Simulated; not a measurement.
# Charge states of V_Li in Li₂O

A Li vacancy (V_Li) in Li₂O (Fm3̄m), in a supercell of 48 atoms, by PBEsol. Zero on the horizontal axis is the valence edge.

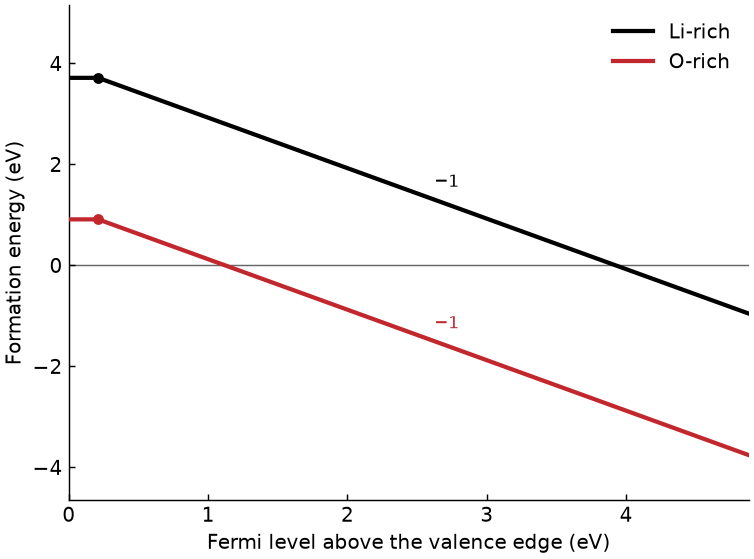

As the Fermi level rises through the gap, the lowest state goes 0 → −1. The transition level is ε(0/−1) = 0.21 eV, counted from the valence edge. Going from Li-rich to O-rich conditions lowers all formation energies by 2.80 eV and leaves the transition levels where they are. Under Li-rich and O-rich conditions the energy falls below zero for some positions of the Fermi level, where the crystal would take up the defect by itself. Each limit is set by that element alone; where another compound of these elements is stable, the true range is narrower. Charge states from 0 to −1 were run. Charged states carry corrections for the periodic images and the potential's zero, of up to 0.49 eV. The gap of 4.88 eV is that of PBEsol, which is as a rule too small; with a hybrid functional levels can move by an eV or more too.

Unless a measurement is named, the values are calculated.

Wall times in the study that this comes from, which may hold more runs than are used here, all on 4 threads of Arm Neoverse V2, shared host:

| run | level | formula | atoms | charge | k-mesh | cutoff | runs | wall time |
| --- | --- | --- | --- | --- | --- | --- | --- | --- |
| SCF | PBEsol | Li31O16 | 47 | -1 | 1×1×1 | 420 eV | 1 | 1.5 s |
| SCF | PBEsol, spin-polarised | Li31O16 | 47 | 0 | 1×1×1 | 420 eV | 1 | 3.2 s |
| SCF | PBEsol | Li2O | 48 | 0 | 1×1×1 | 420 eV | 3 | 1.9 to 2.2 s each |
| SCF and bands | PBEsol | Li2O | 3 | 0 | 10×10×10 | 420 eV | 3 | 0.75 to 0.78 s each |
| relaxation of atoms | PBEsol | Li31O16 | 47 | -1 | 1×1×1 | 420 eV | 1 | 4.8 s |
| relaxation of atoms | PBEsol, spin-polarised | Li31O16 | 47 | 0 | 1×1×1 | 420 eV | 1 | 32 s |
| SCF, from a saved state | PBEsol | Li31O16 | 47 | -1 | 1×1×1 | 420 eV | 2 | 3.6 to 4 s each |
| SCF and fields at the nuclei, from a saved state | PBEsol, spin-polarised | Li31O16 | 47 | 0 | 1×1×1 | 420 eV | 1 | 17 s |
| place-levels (post-processing) | PBEsol | Li31O16 | 47 | 0 | – | – | 1 | 0.14 s |

Each time is that of one step. Some steps read the files of earlier runs, which need not all be listed here.
